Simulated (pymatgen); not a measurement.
# RbMgF₃ seen with X-rays and with neutrons

RbMgF₃, cubic, space group Pm3̄m (No. 221), with a = 4.057 Å (computed by DFT). Both patterns were computed from this one structure by kinematic theory, for X-rays of 0.1173 Å and neutrons of 2.0775 Å (nuclear scattering alone). The axis d doesn’t depend on the wavelength, so lines of the same planes stand at the same place.

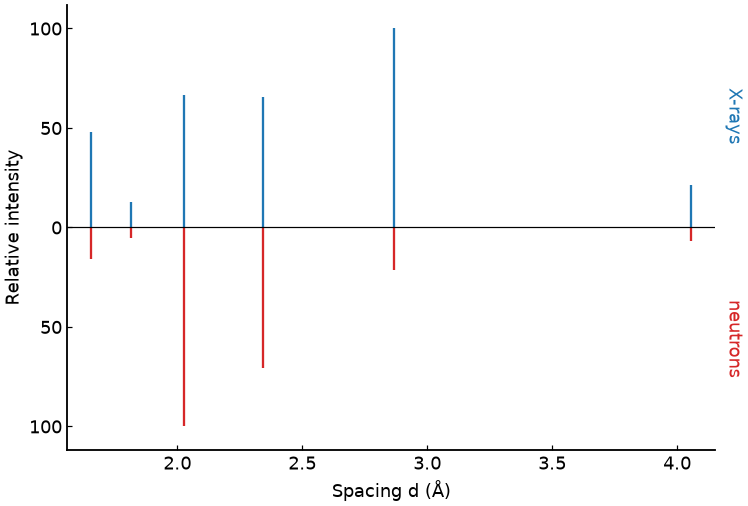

In the range that both cover, (110) (d = 2.869 Å) is the strongest line with X-rays and (200) (d = 2.029 Å) with neutrons. (200) goes from 66 % with X-rays to 100 % with neutrons. (110) goes from 100 % with X-rays to 22 % with neutrons. X-rays scatter from electrons, so Rb with 37 of them outweighs F with 9, and the atoms' scattering falls off towards small d. Neutrons scatter from nuclei, without such a fall-off, and with scattering lengths that have nothing to do with the number of electrons: 7.1 fm for Rb, 5.4 fm for Mg and 5.7 fm for F. The X-ray pattern was computed with the atoms at rest, the neutron pattern with B factors of 0.7 to 1.1 Å². Both patterns are scaled to their strongest line in the range shown; lines under about 0.5 % are missing. The run says nothing on whether this crystal structure is the stable one.

Measured cost of the runs behind these results (pymatgen, RbMgF3), all on 1 thread of Arm Neoverse V2, shared host:

| run | wall time |
| --- | --- |
| X-ray powder pattern | 1.2 s |
| neutron powder pattern | 1.3 s |
